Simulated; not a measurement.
# SiH₂ (triplet): correlated methods under varied settings

Aim: run SiH₂ (triplet) at one geometry under a spread of methods and options, and see what each costs and gives.

The runs use an electronic-structure code, Gaussian basis; the settings change from run to run.

20 further runs of the same task are left out: 1 for a mislabelled method, 7 that didn't finish, 12 set aside as unsound or not needed.

## Step 1: The geometry

The geometry is a PBE0/def2-TZVP stationary point (not a proven minimum) of the parent state, kept for this charge and spin.

3 atoms, charge 0, spin multiplicity 3.

Atoms are counted from 1 here; the program's logs count them from 0.

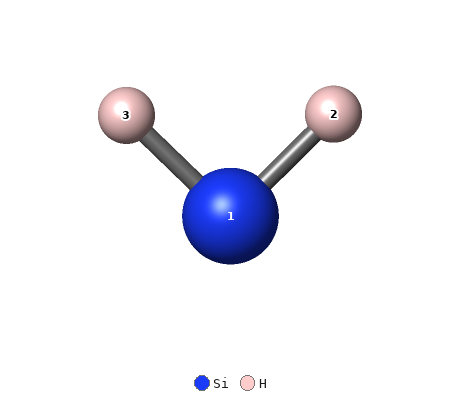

The geometry (silicon blue, hydrogen pink); atoms are numbered from 1 in the order of the file.

## Step 2: CCSDT on ROHF/cc-pVDZ

Input file in.yaml:

```yaml
crystal:
  periodic: [false, false, false]
  atoms:
    - {symbol: Si, position_ang: [0.000000, -0.071477, 0.000000]}
    - {symbol: H, position_ang: [0.000000, 0.995827, -1.090012]}
    - {symbol: H, position_ang: [0.000000, 0.995827, 1.090012]}
basis:
  gaussian: {orbitals: cc-pVDZ}
magnetization: {spin_polarized: false, initial_magnetization: 2}
correlation: {method: ccsdt, electrons: valence}
scf: {lower_state_search: full}
output: {forces: true}
```

On the command line:

```sh
dft run in.yaml --threads 1 --pin off --events-out ev --progress --plain --max-ram 2393MiB
```

What it wrote, shortened:

```text
Functional definition: HF
  name "HF"
  cite "Fock, Z. Phys. 61, 126 (1930) doi:10.1007/BF01340294"
  parent pbe
[...]
516 factors; integrals over basis functions are off by at most 1.9e-7 eV
[...]
mean field -7891.12428607 eV, -289.9934687171 hartree, gradient 2.0e-6 eV, S^2 2.000000; 4 other end points of the search recorded, 0 dependent functions left out
5 core orbitals not correlated: weight in the atoms' cores, before any rotation towards them, 1.000 or more for the frozen orbitals, at most 0.000 for the correlated occupied ones
reference -7891.12428607 eV, -289.9934687171 hartree; 4, 2 occupied and 19, 21 virtual orbitals, 516 factors
second order -2.00971591 eV of doubles, -0.02995381 eV of singles
cycle   1  -2.47216503 eV  change   -4.3e-1 eV  update   5.7e-2
[...]
cycle  14  -2.73421506 eV  change   -1.7e-7 eV  update   1.4e-7
[...]
Total energy: -7893.85850113 eV, -290.0939492672 hartree
Atom 0 at     0.000000    -0.071477     0.000000 Å, force     0.000000     1.966337     0.000000 eV/Å
Atom 1 at     0.000000     0.995827    -1.090012 Å, force    -0.000000    -0.983168    -0.585911 eV/Å
Atom 2 at     0.000000     0.995827     1.090012 Å, force     0.000000    -0.983168     0.585911 eV/Å
Dipole moment:    -0.000000    -0.138303     0.000000 e Å
```

Wall time 3.8 s (1 thread of Arm Neoverse V1, shared host).

From the report: correlation -2.7342 eV; T1 0.022; largest double amplitude 0.05.

## Step 3: CCSDT on UHF/aug-cc-pVDZ

Input file in.yaml:

```yaml
crystal:
  periodic: [false, false, false]
  atoms:
    - {symbol: Si, position_ang: [0.000000, -0.071477, 0.000000]}
    - {symbol: H, position_ang: [0.000000, 0.995827, -1.090012]}
    - {symbol: H, position_ang: [0.000000, 0.995827, 1.090012]}
basis:
  gaussian: {orbitals: aug-cc-pVDZ}
magnetization: {spin_polarized: true, initial_magnetization: 2}
correlation: {method: ccsdt, electrons: outside_noble_gas}
scf: {lower_state_search: full}
```

The command is unchanged.

What it wrote, shortened:

```text
Functional definition: HF
  name "HF"
  cite "Fock, Z. Phys. 61, 126 (1930) doi:10.1007/BF01340294"
  parent pbe
[...]
774 factors; integrals over basis functions are off by at most 2.5e-7 eV
[...]
mean field -7891.19683252 eV, -289.9961347497 hartree, gradient 1.7e-6 eV, S^2 2.004836; 4 other end points of the search recorded, 0 dependent functions left out
determinant -7891.19683252 eV, -289.9961347497 hartree, with singles and doubles -7893.93022924 eV, -290.0965852263 hartree
determinant -7887.96922488 eV, -289.8775223569 hartree, with singles and doubles -7891.04702224 eV, -289.9906293235 hartree
5 core orbitals not correlated: weight in the atoms' cores, before any rotation towards them, 1.000 or more for the frozen orbitals, at most 0.000 for the correlated occupied ones
reference -7891.19683252 eV, -289.9961347497 hartree; 4, 2 occupied and 36, 38 virtual orbitals, 774 factors
second order -2.09513266 eV of doubles, -0.00000000 eV of singles
cycle   1  -2.53782221 eV  change   -4.4e-1 eV  update   6.0e-2
[...]
cycle  15  -2.82504759 eV  change    3.7e-7 eV  update   2.4e-7
Total energy: -7894.02188011 eV, -290.0999533337 hartree
```

It took 5.5 s on 1 thread of Arm Neoverse V1, shared host.

From the report: ⟨S²⟩ of the determinant 2.005 (pure triplet: 2.00); correlation -2.8250 eV; T1 0.021; largest double amplitude 0.04.

## Step 4: CCSDT(Q)/B on ROHF/def2-SVP

Input file in.yaml:

```yaml
crystal:
  periodic: [false, false, false]
  atoms:
    - {symbol: Si, position_ang: [0.000000, -0.071477, 0.000000]}
    - {symbol: H, position_ang: [0.000000, 0.995827, -1.090012]}
    - {symbol: H, position_ang: [0.000000, 0.995827, 1.090012]}
basis:
  gaussian: {orbitals: def2-SVP}
magnetization: {spin_polarized: false, initial_magnetization: 2}
correlation: {method: ccsdt_q_b, electrons: outside_noble_gas}
accuracy: high
```

Same command.

What it wrote, shortened:

```text
Functional definition: HF
  name "HF"
  cite "Fock, Z. Phys. 61, 126 (1930) doi:10.1007/BF01340294"
  parent pbe
[...]
484 factors; integrals over basis functions are off by at most 3.0e-9 eV
[...]
mean field -7888.59021480 eV, -289.9003433155 hartree, gradient 1.1e-8 eV, S^2 2.000000; 0 other end points of the search recorded, 0 dependent functions left out
5 core orbitals not correlated: weight in the atoms' cores, before any rotation towards them, 1.000 or more for the frozen orbitals, at most 0.000 for the correlated occupied ones
reference -7888.59021480 eV, -289.9003433155 hartree; 4, 2 occupied and 19, 21 virtual orbitals, 484 factors
second order -1.98236519 eV of doubles, -0.02951025 eV of singles
cycle   1  -2.42782013 eV  change   -4.2e-1 eV  update   5.5e-2
[...]
cycle  22  -2.68029002 eV  change  -1.2e-10 eV  update  4.2e-10
perturbative correction -0.00062136 eV, -0.0000228345 hartree
Total energy: -7891.27112618 eV, -289.9988649914 hartree
```

Run time: 3.2 s. Hardware: 1 thread of Arm Neoverse V1, shared host.

From the report: correlation -2.6809 eV; T1 0.021; largest double amplitude 0.05.

## Step 5: BCCD on UHF/aug-cc-pVDZ

Input file in.yaml:

```yaml
crystal:
  periodic: [false, false, false]
  atoms:
    - {symbol: Si, position_ang: [0.000000, -0.071477, 0.000000]}
    - {symbol: H, position_ang: [0.000000, 0.995827, -1.090012]}
    - {symbol: H, position_ang: [0.000000, 0.995827, 1.090012]}
basis:
  gaussian: {orbitals: aug-cc-pVDZ}
magnetization: {spin_polarized: true, initial_magnetization: 2}
correlation: {method: bccd, electrons: all}
accuracy: high
scf: {omitted_lower_state_checks: [cluster_reference]}
output: {forces: true}
```

Launched as before.

What it wrote, shortened:

```text
Functional definition: HF
  name "HF"
  cite "Fock, Z. Phys. 61, 126 (1930) doi:10.1007/BF01340294"
  parent pbe
[...]
846 factors; integrals over basis functions are off by at most 3.8e-9 eV
[...]
mean field -7891.19683253 eV, -289.9961347502 hartree, gradient 2.6e-8 eV, S^2 2.004836; 0 other end points of the search recorded, 0 dependent functions left out
reference -7891.19683253 eV, -289.9961347502 hartree; 9, 7 occupied and 36, 38 virtual orbitals, 846 factors
second order -2.29377723 eV of doubles, -0.00000000 eV of singles
cycle   1  -2.73850697 eV  change   -4.4e-1 eV  update   5.5e-2
[...]
cycle  21  -2.92312648 eV  change   6.1e-10 eV  update   1.7e-9
[...]
Total energy: -7894.11995901 eV, -290.1035576671 hartree
Atom 0 at     0.000000    -0.071477     0.000000 Å, force    -0.000000     2.057294    -0.000000 eV/Å
Atom 1 at     0.000000     0.995827    -1.090012 Å, force    -0.000000    -1.028647    -0.541096 eV/Å
Atom 2 at     0.000000     0.995827     1.090012 Å, force     0.000000    -1.028647     0.541096 eV/Å
Dipole moment:    -0.000000    -0.135728     0.000000 e Å
Checks for a lower state left out: cluster_reference
```

It took 17 s on 1 thread of Arm Neoverse V1, shared host; peak memory 0.36 GiB.

From the report: ⟨S²⟩ of the determinant 2.005 (pure triplet: 2.00); correlation -2.9231 eV; largest double amplitude 0.03.

## Step 6: CCSDTQ on UHF/6-31G

Input file in.yaml:

```yaml
crystal:
  periodic: [false, false, false]
  atoms:
    - {symbol: Si, position_ang: [0.000000, -0.071477, 0.000000]}
    - {symbol: H, position_ang: [0.000000, 0.995827, -1.090012]}
    - {symbol: H, position_ang: [0.000000, 0.995827, 1.090012]}
basis:
  gaussian: {orbitals: 6-31G}
magnetization: {spin_polarized: true, initial_magnetization: 2}
correlation: {method: ccsdtq, electrons: outside_noble_gas}
accuracy: high
scf: {lower_state_search: off}
```

Launched as before.

What it wrote, shortened:

```text
Functional definition: HF
  name "HF"
  cite "Fock, Z. Phys. 61, 126 (1930) doi:10.1007/BF01340294"
  parent pbe
[...]
348 factors; integrals over basis functions are off by at most 3.2e-9 eV
[...]
mean field -7889.96649577 eV, -289.9509207082 hartree, gradient 2.0e-8 eV, S^2 2.006667; 0 other end points of the search recorded, 0 dependent functions left out
5 core orbitals not correlated: weight in the atoms' cores, before any rotation towards them, 1.000 or more for the frozen orbitals, at most 0.000 for the correlated occupied ones
reference -7889.96649577 eV, -289.9509207082 hartree; 4, 2 occupied and 8, 10 virtual orbitals, 348 factors
second order -0.98150353 eV of doubles, -0.00000000 eV of singles
cycle   1  -1.26699423 eV  change   -2.9e-1 eV  update   4.9e-2
[...]
cycle  20  -1.46031068 eV  change  -5.2e-10 eV  update  7.4e-10
Total energy: -7891.42680645 eV, -290.0045861359 hartree
Checks for a lower state left out: stability, starts, cluster_reference, orbital_swaps, neighbouring_geometries, increment
```

Run time: 10 s. Hardware: 1 thread of Arm Neoverse V1, shared host.

From the report: ⟨S²⟩ of the determinant 2.007 (pure triplet: 2.00); correlation -1.4603 eV; T1 0.011; largest double amplitude 0.06.

## Step 7: All runs side by side

Where basis and cores are those of an earlier FCI/cc-pVDZ run (-7893.8595 eV), and the state is the same kind, the miss against it is given.

| level | correlated | functions | energy (eV) | from FCI (meV) | time |
| --- | --- | --- | --- | --- | --- |
| CCSDT on ROHF/cc-pVDZ | valence | 28 | -7893.8585 | 1.0 | 3.8 s |
| CCSDT on UHF/aug-cc-pVDZ | outside noble gas | 45 | -7894.0219 |  | 5.5 s |
| CCSDT(Q)/B on ROHF/def2-SVP | outside noble gas | 28 | -7891.2711 |  | 3.2 s |
| BCCD on UHF/aug-cc-pVDZ | all | 45 | -7894.1200 |  | 17 s |
| CCSDTQ on UHF/6-31G | outside noble gas | 17 | -7891.4268 |  | 10 s |

## Step 8: What came out

| quantity | value |
| --- | --- |
| runs | 5 |
| quickest | CCSDT(Q)/B on ROHF/def2-SVP, 3.2 s |
| slowest | BCCD on UHF/aug-cc-pVDZ, 17 s |

What this shows: Total energies in different bases, with other cores or another treatment of relativity can't be set against each other. BCCD on UHF/aug-cc-pVDZ took 5 times as long as CCSDT(Q)/B on ROHF/def2-SVP; the jobs differ in more than the method.
